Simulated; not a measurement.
# Single-point calculation of EuAl2Si2 (charge +1) (part 1 of 2)

The run: single-point calculation of EuAl2Si2 (20 atoms in the cell, total charge +1). Method and program: DFT, PBEsol, dispersion d3bj, plane waves, PAW, spin-polarised.

The structure derives from an entry of the Crystallography Open Database.

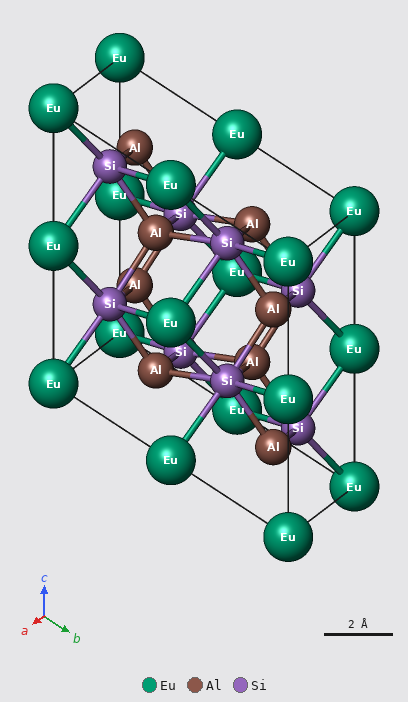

*The structure (ball-and-stick view of the cell of the calculation, seen slightly off an axis). An atom can appear more than once, as a periodic image.*

The input:
```yaml
crystal:
  lattice:
    - [0.0, 0.0, -6.86331501]
    - [4.1615384702, -7.2079960795, 0.0]
    - [-8.3230769504, 5.7e-09, 0.0]
  atoms:
    - { symbol: Eu, position: [0.0, 0.5, 0.5], spin: 7.3 }
    - { symbol: Eu, position: [0.0, 1.0, 0.5], spin: 7.3 }
    - { symbol: Eu, position: [0.0, 0.5, 1.0], spin: 7.3 }
    - { symbol: Eu, position: [0.0, 1.0, 1.0], spin: 7.3 }
    - { symbol: Al, position: [0.364075288, 0.1666666667, 0.3333333333] }
    - { symbol: Al, position: [0.364075288, 0.6666666667, 0.3333333333] }
    - { symbol: Al, position: [0.364075288, 0.1666666667, 0.8333333333] }
    - { symbol: Al, position: [0.364075288, 0.6666666667, 0.8333333333] }
    - { symbol: Al, position: [0.635924712, 0.3333333333, 0.1666666667] }
    - { symbol: Al, position: [0.635924712, 0.8333333333, 0.1666666667] }
    - { symbol: Al, position: [0.635924712, 0.3333333333, 0.6666666667] }
    - { symbol: Al, position: [0.635924712, 0.8333333333, 0.6666666667] }
    - { symbol: Si, position: [0.7391592621, 0.1666666667, 0.3333333333] }
    - { symbol: Si, position: [0.7391592621, 0.6666666667, 0.3333333333] }
    - { symbol: Si, position: [0.7391592621, 0.1666666667, 0.8333333333] }
    - { symbol: Si, position: [0.7391592621, 0.6666666667, 0.8333333333] }
    - { symbol: Si, position: [0.2608407379, 0.3333333333, 0.1666666667] }
    - { symbol: Si, position: [0.2608407379, 0.8333333333, 0.1666666667] }
    - { symbol: Si, position: [0.2608407379, 0.3333333333, 0.6666666667] }
    - { symbol: Si, position: [0.2608407379, 0.8333333333, 0.6666666667] }
basis:
  ecutwfc: 420
  xc_grid: 2
kpoints:
  mp_grid: { grid: [3, 3, 3], shift: [0.0, 0.0, 0.0] }
hamiltonian:
  xc: pbesol
  dispersion: d3bj
  pseudopotentials: { kind: paw, source: dft }
scf:
  occupations: { method: gaussian, width: 0.05 }
  lower_state_search: "off"
output:
  forces: true
  eigenvalues: true
  stress: true
magnetization:
  spin_polarized: true
total_charge: 1
```

Hardware: 8 threads of Intel Xeon (Granite Rapids), 64 GiB of memory available, shared host.

Launched with:
```bash
dft run input.yaml --threads 8 --pin off --max-ram 14336MiB --backend cpu --events-out ev --progress --plain --runs-dir out
```

The program's output:
```
Warning: basis.ecutwfc = 420 eV is below the records' recommended 900 eV, and the density's cutoff is lower with it unless basis.ecutrho_ratio is high enough to keep the records' density cutoff: compare with a run at a higher cutoff
Engine: dft, x86_64-unknown-linux-gnu
Pseudopotentials: kind: paw
Pseudopotential: Eu, paw, valence charge 17, recommended cutoff 660 eV (normal), Eu.paw
Pseudopotential: Al, paw, valence charge 11, recommended cutoff 900 eV (normal), Al.paw
Pseudopotential: Si, paw, valence charge 4, recommended cutoff 460 eV (normal), Si.paw
Functional definition: PBEsol
  exchange = pbesol_x
  correlation = pbesol_c
Crystal: 20 atoms, lattice volume = 411.749 Å³
Basis set: ecut = 420 eV, 8027 PW (Γ), exchange–correlation on 108×128×128 points (8 copies of the dense FFT grid, shifted against one another)
Bands: 130, of which v1, the nominal top of the filled ones, is band 94 counted from 1 (93 counted from 0)
Symmetry: 48 space group operations
Space group: P-3m1 (ITA 164), of the structure as read, at distance tolerance 7.4e-5 Å
Magnetic group: BNS 164.85 (UNI 1315), of the structure as read, at distance tolerance 7.4e-5 Å
k-points: 7 of 27
Non-local potential: Eu, projectors of the file, l = 0: 3, l = 1: 3, l = 2: 2, l = 3: 4
Non-local potential: Al, projectors of the file, l = 0: 2, l = 1: 2, l = 2: 1
Non-local potential: Si, projectors of the file, l = 0: 2, l = 1: 3, l = 2: 1
PAW form: soft (Blöchl's): semilocal exchange-correlation on the pseudo side does not see the compensation charge
PAW frozen core: Eu, as the file was generated: its core relaxes under this functional
PAW frozen core: Al, regenerated for the run's functional, and the local potential with it (the file was generated under x = pbe(κ = 0.804, μ = 0.2195149727645171), c = pbe(β = 0.06672455060314922))
PAW frozen core: Si, regenerated for the run's functional, and the local potential with it (the file was generated under x = pbe(κ = 0.804, μ = 0.2195149727645171), c = pbe(β = 0.06672455060314922))
PAW one-centre angular grid: Eu, 590 points (default); XC on 64 Gauss nodes
PAW one-centre angular grid: Al, 110 points (default); XC on 64 Gauss nodes
PAW one-centre angular grid: Si, 110 points (default); XC on 64 Gauss nodes
Initial density: superposition of atomic densities (chi_scale 0.1, normalization cell)
Starting moments: Σ|m| = 29.2 μB on 4 of 20 sites
Initial wavefunctions: pseudopotential atomic-orbital guess
Cores: held in this SCF; they relax later in the solve
Functional: x = pbesol(κ = 0.804, μ = 0.12345679012345678), c = pbesol(β = 0.046)
SCF iter   1: F=—  HF=-59012.504386 eV  |F-HF|=—  |Δ(HF+E_count)|=         —  Δρ=1.66e-1 (↑1.64e-1 ↓1.66e-1)  dr2=3.49e2  dr2_m=1.19e1  M=19.210 μB ∫|m|=19.742 μB  β_m=0.06  ethr=3.10e-3  ⟨swp⟩=12.1  Hψ=10017  notcnv=0
Mixer restart at iter 1: flushing history
preconditioner: auto → Kerker (q_TF=auto, 2.392 Å⁻¹)  [metal: Δε(μ)=0.004 eV  Ē_g=7.722 eV  σ=0.050 eV  W_gap=0.04  n_scr=94 (ndim 8)  ℏωp=18.6 eV  f_vac=0.000  D(μ)=75.66/eV (n_scr^D=1350)]
spin=Collinear: Kerker preconditioning applied to the charge; magnetization (m = ρ↑ − ρ↓) channel mixes plain (no charge-response kernel on spin).
SCF iter   2: F=—  HF=-59003.033614 eV  |F-HF|=—  |Δ(HF+E_count)|=    9.47e0  Δρ=1.57e-1 (↑1.06e-1 ↓1.57e-1)  dr2=1.45e1  dr2_m=6.36e1  M=26.454 μB ∫|m|=27.570 μB  β_m=1.00  ethr=3.10e-3  ⟨swp⟩=3.1  Hψ=3463  notcnv=0  defer=200
SCF iter   3: F=—  HF=-59002.421327 eV  |F-HF|=—  |Δ(HF+E_count)|=   6.12e-1  Δρ=3.09e-2 (↑2.59e-2 ↓3.09e-2)  dr2=3.47e0  dr2_m=2.39e0  M=26.968 μB ∫|m|=28.113 μB  β_m=1.00  ethr=3.10e-3  ⟨swp⟩=2.7  Hψ=3313  notcnv=0  defer=225
SCF iter   4: F=—  HF=-59004.587387 eV  |F-HF|=—  |Δ(HF+E_count)|=    2.17e0  Δρ=2.16e-2 (↑2.16e-2 ↓5.05e-3)  dr2=1.59e0  dr2_m=5.34e-1  M=27.402 μB ∫|m|=28.629 μB  β_m=1.00  ethr=1.86e-3  ⟨swp⟩=2.5  Hψ=3515  notcnv=0  defer=222
SCF iter   5: F=—  HF=-59007.120780 eV  |F-HF|=—  |Δ(HF+E_count)|=    2.53e0  Δρ=1.75e-2 (↑1.75e-2 ↓3.48e-3)  dr2=1.49e0  dr2_m=2.37e-1  M=27.428 μB ∫|m|=28.616 μB  β_m=1.00  ethr=8.52e-4  ⟨swp⟩=2.9  Hψ=3061  notcnv=0  defer=226
SCF iter   6: F=—  HF=-59008.384283 eV  |F-HF|=—  |Δ(HF+E_count)|=    1.26e0  Δρ=5.25e-3 (↑5.25e-3 ↓1.91e-3)  dr2=3.87e-2  dr2_m=3.46e-2  M=27.080 μB ∫|m|=28.156 μB  β_m=0.30  ethr=7.98e-4  ⟨swp⟩=3.1  Hψ=3059  notcnv=0  defer=223
Mixer restart at iter 6: flushing history
spin-set hold released at iteration 6 (site moments contracting): the magnetisation degrees of freedom join the quasi-Newton model from the next iteration; the mixer history was flushed
SCF iter   7: F=—  HF=-59009.022535 eV  |F-HF|=—  |Δ(HF+E_count)|=   6.38e-1  Δρ=5.34e-3 (↑5.34e-3 ↓1.55e-3)  dr2=1.89e-1  dr2_m=1.97e-2  M=27.276 μB ∫|m|=28.354 μB  β_m=0.30  ethr=2.07e-5  ⟨swp⟩=2.2  Hψ=2974  notcnv=0  defer=229
SCF iter   8: F=—  HF=-59009.320417 eV  |F-HF|=—  |Δ(HF+E_count)|=   2.98e-1  Δρ=5.82e-3 (↑5.82e-3 ↓1.31e-3)  dr2=6.10e-2  dr2_m=4.16e-2  M=27.056 μB ∫|m|=28.114 μB  β_m=0.11  ethr=2.07e-5  ⟨swp⟩=3.1  Hψ=2816  notcnv=0  defer=231
SCF iter   9: F=—  HF=-59009.535990 eV  |F-HF|=—  |Δ(HF+E_count)|=   2.16e-1  Δρ=1.89e-3 (↑1.89e-3 ↓1.00e-3)  dr2=1.18e-2  dr2_m=5.68e-3  M=27.156 μB ∫|m|=28.216 μB  β_m=0.59  ethr=2.07e-5  ⟨swp⟩=2.0  Hψ=2717  notcnv=0  defer=231
SCF iter  10: F=—  HF=-59009.667159 eV  |F-HF|=—  |Δ(HF+E_count)|=   1.31e-1  Δρ=9.45e-4 (↑9.45e-4 ↓1.84e-4)  dr2=2.16e-3  dr2_m=8.07e-4  M=27.181 μB ∫|m|=28.232 μB  β_m=0.56  ethr=6.30e-6  ⟨swp⟩=2.7  Hψ=2720  notcnv=0  defer=231
SCF iter  11: F=—  HF=-59009.667022 eV  |F-HF|=—  |Δ(HF+E_count)|=   1.37e-4  Δρ=5.01e-4 (↑5.01e-4 ↓1.34e-4)  dr2=1.18e-3  dr2_m=2.88e-4  M=27.207 μB ∫|m|=28.257 μB  β_m=0.72  ethr=1.16e-6  ⟨swp⟩=2.0  Hψ=1901  notcnv=0  defer=231
SCF iter  12: F=—  HF=-59009.667164 eV  |F-HF|=—  |Δ(HF+E_count)|=   1.42e-4  Δρ=6.53e-4 (↑6.53e-4 ↓6.82e-5)  dr2=1.65e-3  dr2_m=4.22e-4  M=27.215 μB ∫|m|=28.262 μB  β_m=0.86  ethr=6.30e-7  ⟨swp⟩=1.0  Hψ=1583  notcnv=0  defer=231
SCF iter  13: F=—  HF=-59009.667111 eV  |F-HF|=—  |Δ(HF+E_count)|=   5.25e-5  Δρ=1.23e-4 (↑1.23e-4 ↓1.28e-5)  dr2=6.14e-5  dr2_m=1.49e-5  M=27.203 μB ∫|m|=28.249 μB  β_m=0.93  ethr=6.30e-7  ⟨swp⟩=1.1  Hψ=1586  notcnv=0  defer=231
SCF iter  14: F=—  HF=-59009.666424 eV  |F-HF|=—  |Δ(HF+E_count)|=   6.87e-4  Δρ=4.54e-6 (↑4.54e-6 ↓3.57e-6)  dr2=2.27e-7  dr2_m=1.57e-8  M=27.200 μB ∫|m|=28.246 μB  β_m=0.96  ethr=3.28e-8  ⟨swp⟩=1.6  Hψ=1907  notcnv=0  defer=231
SCF iter  15: F=-59009.666424 eV  HF=-59009.666425 eV  |F-HF|=6.56e-8  |Δ(HF+E_count)|=   2.91e-7  Δρ=4.80e-6 (↑4.80e-6 ↓1.35e-6)  dr2=7.97e-8  dr2_m=2.22e-8  M=27.201 μB ∫|m|=28.246 μB  ethr=5.35e-11  ⟨swp⟩=12.9  Hψ=8552  notcnv=0
SCF 1, on 130 bands with the cores held, converged in 15 iterations: F = -59009.666424 eV; the next SCF comes behind
  greatest PAW one-centre occupation: 0.991 electrons in one spin orbital (limit 2), on the Al atom at site 11 (counted from 0), in its partial waves of l = 1
Initial density: handed on by an earlier stage of this run
Starting moments: Σ|m| = 29.2 μB on 4 of 20 sites; this step starts from the density that it was given
Initial wavefunctions: those handed on with the density
iter 1 solved again at ethr=4.97e-4 eV; its pass at ethr=3.10e-3 eV (dr2=9.29e-1 eV) is discarded
```

The run behind this (20 atoms in its input) took 10 s of wall time on 8 threads of Intel Xeon 6975P-C (Granite Rapids). The machine was shared with other jobs. The program was a development build.
